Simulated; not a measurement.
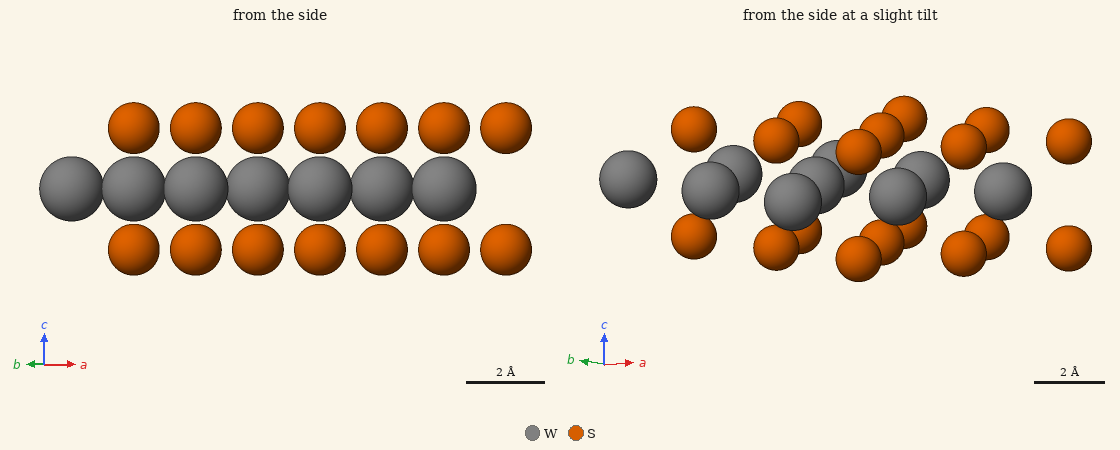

A spheres-only picture of a periodic sheet, seen from the side and from the side at a slight tilt. The surface normal points up in side views; the vacuum is left out. 3×3 cells are drawn in the plane, with atoms at the edges repeated.

The cell holds 1 W, 2 S.

Q: With which atoms do the two faces end?

A: The top face ends in S, the bottom face in S. The two faces are alike.

Q: Read the thickness off the scale bar.

A: About 3.1 Å from the lowest to the highest atom.

Q: What layers make up the slab, from top to bottom?

A: Three planes: S / W / S.

The structure comes from a structure listed in the Materials Project. The cell was then strained or its atoms displaced on purpose. A calculation with the program used it as input.

At this level of theory the run's own cell isn't at rest (forces up to 6.6 eV/Å), so its distances can differ from those at equilibrium, the more so the softer the solid.

Cost: the r2SCAN single point behind this (3 atoms in its input) took 69 s on one thread of Intel Xeon at 2.5 GHz (Skylake/Cascade Lake), with a peak memory of 0.74 GiB. The host was shared, so the time is rough. The program was a development build.
